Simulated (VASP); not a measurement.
# TiAl: structure and properties in VASP, part 2 of 4

What structure does TiAl take at this level, and what are its properties? The start is a computed cell from the Materials Project.

VASP 6.6.1; r2SCAN; plane waves and PAW (Ti_sv, Al).

Still holding for the runs below: This run has no spin polarisation. Its electron count is odd, so without a moment it is a metal by construction.

So far. Step 2 (Relaxing cell and atoms (r2SCAN)): It ends with forces that vanish by symmetry and a pressure of 0.02 GPa. Step 3 (Single point with fields (r2SCAN)): In this run the pressure is 0.00 GPa, small enough to go on.

## (4) Band structure (r2SCAN)

Levels along the symmetry lines show where the bands peak and cross; KPOINTS_OPT computes them in the converged potential.

Input file INCAR:

```
SYSTEM = TiAl
PREC = Accurate
ENCUT = 400
EDIFF = 1E-06
NELM = 100
ISMEAR = 1
SIGMA = 0.2
LREAL = .FALSE.
ALGO = Normal
METAGGA = R2SCAN
LASPH = .TRUE.
NBANDS = 19
LORBIT = 11
LWAVE = .FALSE.
LCHARG = .FALSE.
KPAR = 2
```

Input file POSCAR:

```
TiAl
1.0
    3.1716237956      0.0000000000      0.0000000000
    0.0000000000      3.1716237956      0.0000000000
    0.0000000000      0.0000000000      3.1716237956
Ti Al
1 1
Direct
    0.0000000000      0.0000000000      0.0000000000
    0.5000000000      0.5000000000      0.5000000000
```

Input file KPOINTS:

```
Automatic mesh
0
Gamma
8 8 8
0 0 0
```

Input file KPOINTS_OPT:

```
Line mode
16
Line-mode
Reciprocal
  0.00000000   0.00000000   0.00000000 GAMMA
  0.00000000   0.50000000   0.00000000 X

  0.00000000   0.50000000   0.00000000 X
  0.50000000   0.50000000   0.00000000 M

  0.50000000   0.50000000   0.00000000 M
  0.00000000   0.00000000   0.00000000 GAMMA

  0.00000000   0.00000000   0.00000000 GAMMA
  0.50000000   0.50000000   0.50000000 R

  0.50000000   0.50000000   0.50000000 R
  0.00000000   0.50000000   0.00000000 X

  0.50000000   0.50000000   0.00000000 M
  0.50000000   0.50000000   0.50000000 R
```

The projector-augmented-wave data sets are Ti_sv and Al (PBE family, release 64).

Launch:

```
$ mpirun -np 2 vasp_std
```

The program printed:

```text
[banner, memory and clock lines left out]
running    2 mpi-ranks, on    1 nodes
 distrk:  each k-point on    1 cores,    2 groups
 distr:  one band on    1 cores,    1 groups

 POSCAR found type information on POSCAR TiAl
 POSCAR found :  2 types and       2 ions
 [... a notice as in an earlier step ...]

 LDA part: xc-table for (None), standard interpolation
 POSCAR, INCAR and KPOINTS ok, starting setup
 FFT: planning ... GRIDC
 FFT: planning ... GRID_SOFT
 FFT: planning ... GRID
 WAVECAR not read
 entering main loop
       N       E                     dE             d eps       ncg     rms          rms(c)
DAV:   1     0.941766932128E+02    0.94177E+02   -0.58117E+03  1338   0.693E+02
DAV:   2    -0.189640357276E+02   -0.11314E+03   -0.10726E+03  1368   0.226E+02
DAV:   3    -0.247849613564E+02   -0.58209E+01   -0.56599E+01  1650   0.525E+01
DAV:   4    -0.249620188559E+02   -0.17706E+00   -0.17638E+00  1581   0.857E+00
DAV:   5    -0.249678334302E+02   -0.58146E-02   -0.58133E-02  1579   0.153E+00    0.114E+01
DAV:   6    -0.203049824847E+02    0.46629E+01   -0.49290E+00  1482   0.298E+01    0.301E+00
DAV:   7    -0.202880217369E+02    0.16961E-01   -0.20562E-01  1531   0.482E+00    0.179E+00
DAV:   8    -0.202994457219E+02   -0.11424E-01   -0.26178E-02  1721   0.144E+00    0.309E-01
DAV:   9    -0.202993538203E+02    0.91902E-04   -0.41101E-03  1528   0.601E-01    0.150E-01
DAV:  10    -0.202994400524E+02   -0.86232E-04   -0.18196E-04  1650   0.107E-01    0.348E-02
DAV:  11    -0.202994473644E+02   -0.73121E-05   -0.21716E-05  1553   0.281E-02    0.716E-03
DAV:  12    -0.202994484600E+02   -0.10956E-05   -0.68063E-07  1344   0.586E-03    0.197E-03
DAV:  13    -0.202994487818E+02   -0.32179E-06   -0.23339E-07   810   0.468E-03
   1 F= -.20299449E+02 E0= -.20297777E+02  d E =-.501509E-02
 Start KPOINTS_OPT (optional k-point list driver)
k-point batch [1-35\96]
       N       E                     dE             ncg
DAV:   1    -0.357405075887E+04   -0.15920E+05     1338
DAV:   2    -0.749843122919E+04   -0.39244E+04     1364
DAV:   3    -0.770185415602E+04   -0.20342E+03     1691
DAV:   4    -0.770687863187E+04   -0.50245E+01     1580
DAV:   5    -0.770702081409E+04   -0.14218E+00     1561
DAV:   6    -0.770702517738E+04   -0.43633E-02     1572
DAV:   7    -0.770702534603E+04   -0.16865E-03     1629
DAV:   8    -0.770702535310E+04   -0.70721E-05     1351
DAV:   9    -0.770702535341E+04   -0.30575E-06      976
[...]
k-point batch [71-96\96]
       N       E                     dE             ncg
DAV:   1     0.276370923487E+04   -0.16716E+05      996
DAV:   2    -0.110842466464E+02   -0.27748E+04     1006
DAV:   3    -0.148619724597E+03   -0.13754E+03     1242
DAV:   4    -0.151440262435E+03   -0.28205E+01     1145
DAV:   5    -0.151507281540E+03   -0.67019E-01     1099
DAV:   6    -0.151509029413E+03   -0.17479E-02     1143
DAV:   7    -0.151509090470E+03   -0.61057E-04     1146
DAV:   8    -0.151509092630E+03   -0.21594E-05      911
DAV:   9    -0.151509092740E+03   -0.11019E-06      679
```

The job ended after 25 s (2 MPI ranks of Intel Xeon 6975P-C (Granite Rapids), shared host; peak memory 0.28 GiB; 41 s of CPU time).

OUTCAR, selected parts (step 4):

```text
The static configuration has the point symmetry O_h .

 Found     35 irreducible k-points:

   k-points           NKPTS =     35   k-points in BZ     NKDIM =     35   number of bands    NBANDS=     19

   NELECT =      15.0000    total number of electrons

 E-fermi :   8.9040

 k-point     1 :       0.0000    0.0000    0.0000
  band No.  band energies     occupation
    ...
      3     -25.5178      2.00000
      4     -25.5178      2.00000
      5      -0.9768      2.00000
      6       7.2666      2.00000
      7       7.2666      2.00000
      8      10.9664     -0.00000
      9      10.9664     -0.00000
     10      10.9664     -0.00000
     11      13.5658      0.00000
     12      13.5658      0.00000
    ...

 k-point     2 :       0.1250    0.0000    0.0000
  band No.  band energies     occupation
    ...
      3     -25.5154      2.00000
      4     -25.5154      2.00000
      5      -0.7142      2.00000
      6       7.0990      2.00000
      7       7.3870      2.00000
      8      10.5488     -0.00000
      9      10.5488     -0.00000
     10      10.9970     -0.00000
     11      12.6665     -0.00000
     12      14.1752      0.00000
    ...

  Total       -0.0002125     -0.0002125     -0.0002125      0.0000000     -0.0000000      0.0000000
  in kB       -0.0106691     -0.0106691     -0.0106691      0.0000000     -0.0000000      0.0000000
  external PRESSURE =      -0.0106691 kB  Pullay stress =       0.0000000 kB

  FREE ENERGIE OF THE ION-ELECTRON SYSTEM (eV)
  ---------------------------------------------------
  free  energy   TOTEN  =       -20.2994487818 eV

  energy  without entropy=      -20.2944336877  energy(sigma->0) =      -20.29777708

[... 9 parts as in an earlier step ...]

[... 5 further parts left out ...]
```

Numbers from this step:

* bands: 19
* pressure: -0.001067 GPa

Electronic bands along the path, in eV, zero at the Fermi level; # counts the bands kept:

| point | #1 | #2 | #3 | #4 | #5 | #6 | #7 |
| --- | --- | --- | --- | --- | --- | --- | --- |
| Γ | -9.88 | -1.64 | -1.64 | 2.06 | 2.06 | 2.06 | 4.66 |
| X | -6.45 | -5.61 | -0.66 | 0.29 | 0.29 | 2.28 | 3.13 |
| M | -5.25 | -2.41 | -2.41 | -1.63 | 0.88 | 0.88 | 2.85 |
| Γ | -9.88 | -1.64 | -1.64 | 2.06 | 2.06 | 2.06 | 4.66 |
| R | -3.29 | -3.29 | -3.29 | 0.97 | 2.89 | 2.89 | 2.89 |
| X | -6.45 | -5.61 | -0.66 | 0.29 | 0.29 | 2.28 | 3.13 |
| jump to M | -5.25 | -2.41 | -2.41 | -1.63 | 0.88 | 0.88 | 2.85 |
| R | -3.29 | -3.29 | -3.29 | 0.97 | 2.89 | 2.89 | 2.89 |

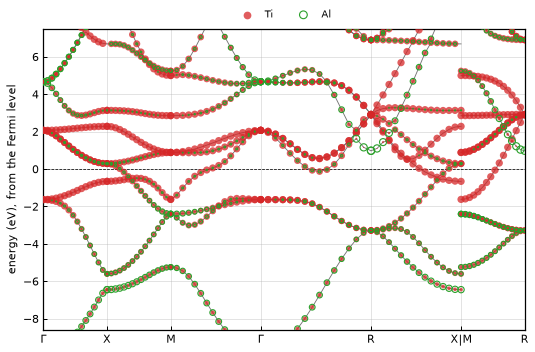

Electronic bands along the path; dots are coloured as in the legend, and their area grows with the weight.

There is no gap at this level.

Of the bands kept, 1 crosses the Fermi level on this path.

## (5) Total and projected DOS (r2SCAN)

A density of states needs more k-points than a total energy; ISMEAR = -5 takes tetrahedra, and LORBIT projects the states on the PAW spheres. The mesh is finer than in the run before.

Changes to INCAR since step 4:

```diff
@@ -5,3 +5,3 @@
 NELM = 100
-ISMEAR = 1
+ISMEAR = -5
 SIGMA = 0.2
@@ -16 +16,2 @@
 KPAR = 2
+NEDOS = 2001
```

POSCAR is that of step 4.

Input file KPOINTS:

```
Automatic mesh
0
Gamma
12 12 12
0 0 0
```

Launch:

```
$ mpirun -np 2 vasp_std
```

The program printed:

```text
[... set-up lines as in an earlier step ...]
 entering main loop
       N       E                     dE             d eps       ncg     rms          rms(c)
DAV:   1     0.920692668958E+02    0.92069E+02   -0.57575E+03  3200   0.695E+02
DAV:   2    -0.192432254485E+02   -0.11131E+03   -0.10556E+03  3272   0.224E+02
DAV:   3    -0.248023167342E+02   -0.55591E+01   -0.54196E+01  4046   0.514E+01
DAV:   4    -0.249551990231E+02   -0.15288E+00   -0.15242E+00  3845   0.794E+00
DAV:   5    -0.249599273285E+02   -0.47283E-02   -0.47359E-02  3692   0.136E+00    0.114E+01
DAV:   6    -0.203097854281E+02    0.46501E+01   -0.49158E+00  3520   0.298E+01    0.302E+00
DAV:   7    -0.202935849111E+02    0.16201E-01   -0.21006E-01  3669   0.489E+00    0.181E+00
DAV:   8    -0.203050451012E+02   -0.11460E-01   -0.25976E-02  4167   0.139E+00    0.285E-01
DAV:   9    -0.203052198148E+02   -0.17471E-03   -0.35158E-03  3666   0.520E-01    0.148E-01
DAV:  10    -0.203053312867E+02   -0.11147E-03   -0.18098E-04  3911   0.112E-01    0.281E-02
DAV:  11    -0.203053318970E+02   -0.61023E-06   -0.18117E-05  3771   0.293E-02    0.695E-03
DAV:  12    -0.203053330291E+02   -0.11321E-05   -0.62309E-07  2949   0.677E-03    0.172E-03
DAV:  13    -0.203053330035E+02    0.25598E-07   -0.15142E-07  1926   0.334E-03
   1 F= -.20305333E+02 E0= -.20305333E+02  d E =0.000000E+00
 -----------------------------------------------------------------------------
|                                                                             |
|           W    W    AA    RRRRR   N    N  II  N    N   GGGG   !!!           |
|           W    W   A  A   R    R  NN   N  II  NN   N  G    G  !!!           |
|           W    W  A    A  R    R  N N  N  II  N N  N  G       !!!           |
|           W WW W  AAAAAA  RRRRR   N  N N  II  N  N N  G  GGG   !            |
|           WW  WW  A    A  R   R   N   NN  II  N   NN  G    G                |
|           W    W  A    A  R    R  N    N  II  N    N   GGGG   !!!           |
|                                                                             |
|     Tetrahedron method does not include variations of the Fermi             |
|     occupations, so forces and stress will be inaccurate. We suggest        |
|     using a different smearing scheme ISMEAR = 1 or 2 for metals in         |
|     relaxations.                                                            |
|                                                                             |
 -----------------------------------------------------------------------------
```

It took 25 s on 2 MPI ranks; peak memory 0.29 GiB; 40 s of CPU time.

Parts of OUTCAR (step 5):

```text
   k-points           NKPTS =     84   k-points in BZ     NKDIM =     84   number of bands    NBANDS=     19

   NELECT =      15.0000    total number of electrons

 E-fermi :   8.9289

 k-point     1 :       0.0000    0.0000    0.0000
  band No.  band energies     occupation
    ...
      3     -25.5000      2.00000
      4     -25.5000      2.00000
      5      -0.9760      2.00000
      6       7.2718      2.00000
      7       7.2718      2.00000
      8      10.9837      0.00000
      9      10.9837      0.00000
     10      10.9837      0.00000
     11      13.5662      0.00000
     12      13.5662      0.00000
    ...

  Total       -0.0375222     -0.0375222     -0.0375222     -0.0000000     -0.0000000      0.0000000
  in kB       -1.8843147     -1.8843147     -1.8843147     -0.0000000     -0.0000000      0.0000000
  external PRESSURE =      -1.8843147 kB  Pullay stress =       0.0000000 kB

  FREE ENERGIE OF THE ION-ELECTRON SYSTEM (eV)
  ---------------------------------------------------
  free  energy   TOTEN  =       -20.3053330035 eV

  energy  without entropy=      -20.3053330035  energy(sigma->0) =      -20.30533300

[... 7 parts as in an earlier step ...]

[... 10 further parts left out ...]
```

With tetrahedra the forces and stress of a metal are not exact derivatives of the energy.

This step gave:

```yaml
irreducible_k_points: 84
free_energy_toten: -20.31 eV
fermi_energy: 8.929 eV
pressure: -0.1884 GPa
dos_at_the_fermi_level: 2.193 states/eV/cell
```

The density of states has structure finer than the step of the table below, so its rows give means over 2 eV, whole bins alone (the curve runs from -12.0 to 6.88 eV). Peaks (eV: height): total 0.0: 2.44, 0.8: 3.79, 1.0: 4.24, 3.0: 4.78; Ti d 0.0: 1.48, 0.8: 2.54, 1.0: 2.96, 3.0: 3.84; Al p -3.0: 0.233, -2.3: 0.149, 0.6: 0.136, 3.0: 0.143; Ti p -3.0: 0.0761, -2.3: 0.0719, 1.0: 0.0937, 5.1: 0.0751; Ti s -3.1: 0.0549, 0.0: 0.0494, 3.0: 0.0816, 5.1: 0.179.

States under -12.0 eV and over 6.9 eV are left out. Density of states against energy, zero at the Fermi level; means over each step; values in states/eV/cell:

| energy (eV) | total | Ti d | Al p | Ti p | Ti s | Al s |
| --- | --- | --- | --- | --- | --- | --- |
| -10 | 0.0494 | 2.5e-5 | 3.5e-4 | 5.3e-4 | 0.00534 | 0.00945 |
| -8 | 0.301 | 0.00382 | 0.00599 | 0.0101 | 0.0231 | 0.0564 |
| -6 | 0.575 | 0.0489 | 0.0157 | 0.0246 | 0.0151 | 0.112 |
| -4 | 0.691 | 0.117 | 0.0683 | 0.0240 | 0.0338 | 0.0240 |
| -2 | 1.28 | 0.445 | 0.106 | 0.0446 | 0.0117 | 0.00723 |
| 0 | 1.95 | 1.24 | 0.0546 | 0.0334 | 0.0223 | 0.00686 |
| 2 | 1.37 | 0.972 | 0.0181 | 0.0336 | 0.00497 | 0.0174 |
| 4 | 1.22 | 0.748 | 0.0633 | 0.0328 | 0.0247 | 0.0633 |

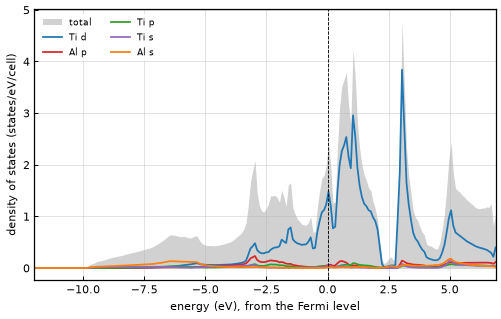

Density of states against energy.

The finer mesh and the other smearing move the Fermi level by +0.02 eV from the 8×8×8 run, a small shift, which tests the Fermi level alone. Of the states within 0.3 eV of the Fermi level, the largest shares in the PAW spheres are Ti d 62 %. The rest lies in smaller channels or between the spheres.

## (6) Field gradients at the nuclei (r2SCAN)

Field gradients probe how far the charge around each nucleus departs from cubic symmetry; LASPH keeps the non-spherical terms inside the spheres.

Input file INCAR:

```
SYSTEM = TiAl
PREC = Accurate
ENCUT = 400
EDIFF = 1E-07
NELM = 100
ISMEAR = 1
SIGMA = 0.2
LREAL = .FALSE.
ALGO = Normal
METAGGA = R2SCAN
LASPH = .TRUE.
NBANDS = 13
LORBIT = 11
LWAVE = .FALSE.
LCHARG = .FALSE.
KPAR = 2
LEFG = .TRUE.
```

POSCAR is that of step 5.

Input file KPOINTS:

```
Automatic mesh
0
Gamma
8 8 8
0 0 0
```

Launch:

```
$ mpirun -np 2 vasp_std
```

The program printed:

```text
[... set-up lines as in an earlier step ...]
 entering main loop
       N       E                     dE             d eps       ncg     rms          rms(c)
DAV:   1     0.776137079698E+02    0.77614E+02   -0.64814E+03   918   0.103E+03
DAV:   2    -0.193791584366E+02   -0.96993E+02   -0.93697E+02   940   0.286E+02
DAV:   3    -0.247989818406E+02   -0.54198E+01   -0.52376E+01  1392   0.660E+01
DAV:   4    -0.249617007607E+02   -0.16272E+00   -0.16223E+00  1042   0.103E+01
DAV:   5    -0.249679401945E+02   -0.62394E-02   -0.62384E-02  1368   0.186E+00    0.114E+01
DAV:   6    -0.202968542242E+02    0.46711E+01   -0.84163E+00  1083   0.436E+01    0.318E+00
DAV:   7    -0.202883645754E+02    0.84896E-02   -0.40001E-01  1043   0.737E+00    0.176E+00
DAV:   8    -0.202989464295E+02   -0.10582E-01   -0.32506E-02  1176   0.201E+00    0.309E-01
DAV:   9    -0.202993723439E+02   -0.42591E-03   -0.51850E-03  1143   0.780E-01    0.167E-01
DAV:  10    -0.202994560013E+02   -0.83657E-04   -0.44230E-04  1081   0.234E-01    0.231E-02
DAV:  11    -0.202994479515E+02    0.80498E-05   -0.78669E-05  1048   0.114E-01    0.172E-02
DAV:  12    -0.202994485796E+02   -0.62811E-06   -0.40869E-06  1091   0.269E-02    0.334E-03
DAV:  13    -0.202994486710E+02   -0.91346E-07   -0.87665E-07  1104   0.107E-02
ion   1
     0.0000000     0.0000000    -0.0000000     0.0000000    -0.0000000    -0.0000000
     0.0000422     0.0000000    -0.0000000     0.0000000    -0.0000000    -0.0000000
     0.0000581     0.0000000    -0.0000000     0.0000000    -0.0000000    -0.0000000
     0.0000800     0.0000000    -0.0000000     0.0000000    -0.0000000    -0.0000000
     0.0001102     0.0000000    -0.0000000     0.0000000    -0.0000000    -0.0000000

     0.0000000    -0.0000000    -0.0000000    -0.0000000    -0.0000000     0.0000000
     0.0000422    -0.0000000    -0.0000000    -0.0000000    -0.0000000     0.0000000
     0.0000581    -0.0000000    -0.0000000    -0.0000000    -0.0000000     0.0000000
     0.0000800    -0.0000000    -0.0000000    -0.0000000    -0.0000000     0.0000000
     0.0001102    -0.0000000    -0.0000000    -0.0000000    -0.0000000     0.0000000

ion   2
     0.0000000     0.0000000    -0.0000000    -0.0000000     0.0000000    -0.0000000
     0.0000349     0.0000000    -0.0000000    -0.0000000     0.0000000    -0.0000000
     0.0000480     0.0000000    -0.0000000    -0.0000000     0.0000000    -0.0000000
     0.0000661     0.0000000    -0.0000000    -0.0000000     0.0000000    -0.0000000
     0.0000910     0.0000000    -0.0000000    -0.0000000     0.0000000    -0.0000000

     0.0000000     0.0000000    -0.0000000    -0.0000000     0.0000000    -0.0000000
     0.0000349     0.0000000    -0.0000000    -0.0000000     0.0000000    -0.0000000
     0.0000480     0.0000000    -0.0000000    -0.0000000     0.0000000    -0.0000000
     0.0000661     0.0000000    -0.0000000    -0.0000000     0.0000000    -0.0000000
     0.0000910     0.0000000    -0.0000000    -0.0000000     0.0000000    -0.0000000

   1 F= -.20299449E+02 E0= -.20297777E+02  d E =-.501493E-02
```

Wall time 9.6 s (2 MPI ranks); peak memory 0.26 GiB.

From OUTCAR (step 6):

```text
   NELECT =      15.0000    total number of electrons

 E-fermi :   8.9041

 k-point     1 :       0.0000    0.0000    0.0000
  band No.  band energies     occupation
    ...
      3     -25.5177      2.00000
      4     -25.5177      2.00000
      5      -0.9768      2.00000
      6       7.2667      2.00000
      7       7.2667      2.00000
      8      10.9665     -0.00000
      9      10.9665     -0.00000
     10      10.9665     -0.00000
     11      13.5658      0.00000
     12      13.5658      0.00000
    ...

  Total       -0.0018545     -0.0018545     -0.0018545     -0.0000000     -0.0000000      0.0000000
  in kB       -0.0931307     -0.0931307     -0.0931307     -0.0000000     -0.0000000      0.0000000
  external PRESSURE =      -0.0931307 kB  Pullay stress =       0.0000000 kB

 POSITION                                       TOTAL-FORCE (eV/Angst)
 -----------------------------------------------------------------------------------
      0.00000      0.00000      0.00000         0.000000      0.000000      0.000000
      1.58581      1.58581      1.58581         0.000000      0.000000      0.000000
 -----------------------------------------------------------------------------------
    total drift:                               -0.000000      0.000000      0.000000

  FREE ENERGIE OF THE ION-ELECTRON SYSTEM (eV)
  ---------------------------------------------------
  free  energy   TOTEN  =       -20.2994486710 eV

  energy  without entropy=      -20.2944337370  energy(sigma->0) =      -20.29777703

 Electric field gradients after diagonalization (V/A^2)
 (convention: |V_zz| > |V_xx| > |V_yy|)
----------------------------------------------------------------------
 ion       V_xx      V_yy      V_zz     asymmetry (V_yy - V_xx)/ V_zz
----------------------------------------------------------------------
   1      -0.000    -0.000    -0.000      -0.003
   2      -0.000     0.000     0.000       0.518
----------------------------------------------------------------------

[... 9 parts as in an earlier step ...]

[... 8 further parts left out ...]
```

This step gave:

| Quantity | Value |
| --- | --- |
| bands | 13 |
| irreducible k-points | 35 |
| free energy (TOTEN) | -20.30 eV |
| Fermi energy | 8.904 eV |
| pressure | -0.009313 GPa |

Electric field gradients, by row:

| atom | Vxx (V/Å²) | Vyy (V/Å²) | Vzz (V/Å²) | asymmetry |
| --- | --- | --- | --- | --- |
| Ti1 | 0 | 0 | 0 | - |
| Al2 | 0 | 0 | 0 | - |

All gradients vanish within the noise.

The run ends at a pressure of -0.01 GPa.

[end of part 2 of 4]

[Lines on the potential files, build, host, timing and source positions are cut from VASP's logs without a mark.]

[Logs are printed without paths, hosts, clocks, repeated set-up lines and the standing remarks that a program may print on its own settings, such as how far it seeks lower states.]

[Hosts, paths, dates, database ids (printed as entryN), source tags and the programs' standing remarks are cut or masked in the printed files.]

[A measured line is paired with the nearest computed mode of its activity, which favours agreement.]

[In band tables of VASP the shares of atoms and orbitals are scaled to a sum of 1 inside the atoms' spheres.]
